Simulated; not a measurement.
# Band structure of CaNiN by spin

CaNiN (space group P4₂/mmc, No. 131), with a = 3.581 Å and c = 7.010 Å. Calculated with the r²SCAN functional (a plane-wave cutoff of 500 eV and 8 × 8 × 4 k-points). The cell of 6 atoms carries a moment of 0.67 μB. Zero is the Fermi level, the same for both spins.

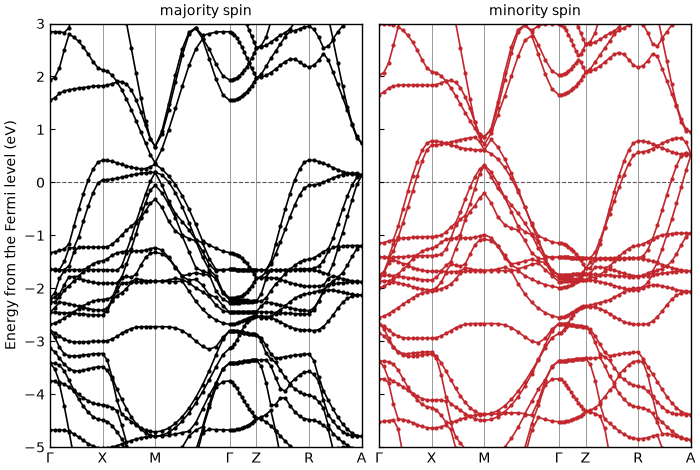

Four majority bands cross the Fermi level. Four minority bands cross the Fermi level. The bands are those of this one magnetic state; whether another order of the moments lies lower isn't tested here.

The run (SCF, bands and DOS, r2SCAN, spin-polarised, CaNiN, 6 atoms, k-mesh 8×8×4, cutoff 500 eV, dense mesh 12×12×6) took 68 s on 4 threads of AMD EPYC 9R14 (Zen 4), shared host.
